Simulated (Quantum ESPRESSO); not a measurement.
# Neighbours in LaPt₅, shell by shell

LaPt₅ in the hexagonal space group P6/mmm, a = 5.372 Å and c = 4.367 Å. The picture shows the structure after relaxing cell and atoms with PBEsol in Quantum ESPRESSO.

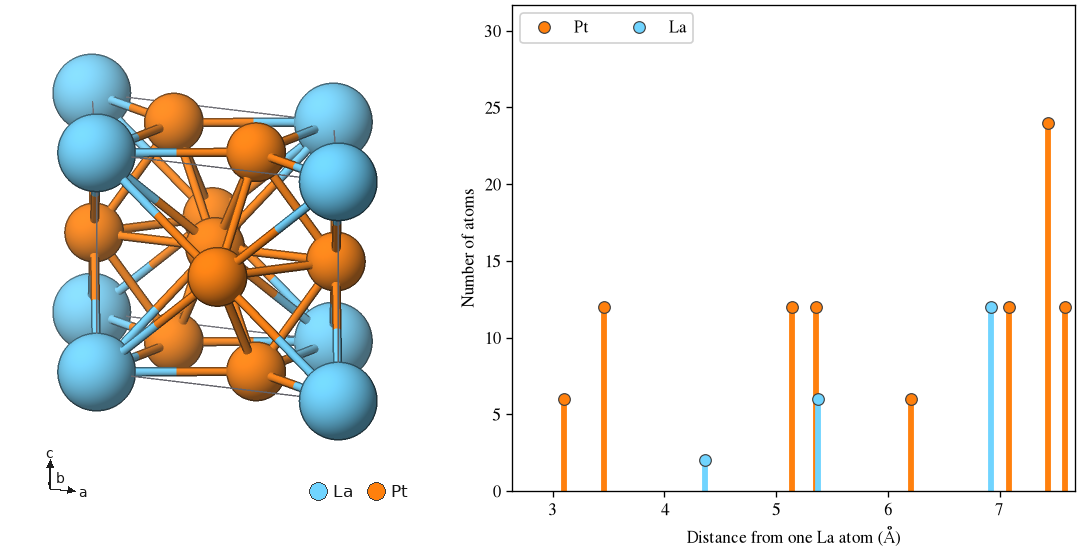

Counting outward from one La, the atoms come in shells: 6 Pt at 3.10 Å, 12 Pt at 3.46 Å, 2 La at 4.37 Å and 12 Pt at 5.14 Å. These are the distances at which a pair distribution function of the crystal peaks. The nearest other La atoms lie 4.37 Å away, 1.41 times as far as the first shell.

| distance (Å) | element | atoms |
| --- | --- | --- |
| 3.102 | Pt | 6 |
| 3.462 | Pt | 12 |
| 4.367 | La | 2 |
| 5.140 | Pt | 12 |
| 5.357 | Pt | 12 |
| 5.372 | La | 6 |
| 6.204 | Pt | 6 |
| 6.924 | La | 12 |
| 7.080 | Pt | 12 |
| 7.435 | Pt | 24 |
| 7.587 | Pt | 12 |

Measured cost: 4.9 min on 4 MPI ranks of Arm Neoverse V1, shared host (Quantum ESPRESSO's pw.x, cell relaxation, PBEsol, LaPt5, 6 atoms, k-mesh 7×7×8, cutoff 544.2 eV).

[This study's Quantum ESPRESSO runs used version 7.5.]
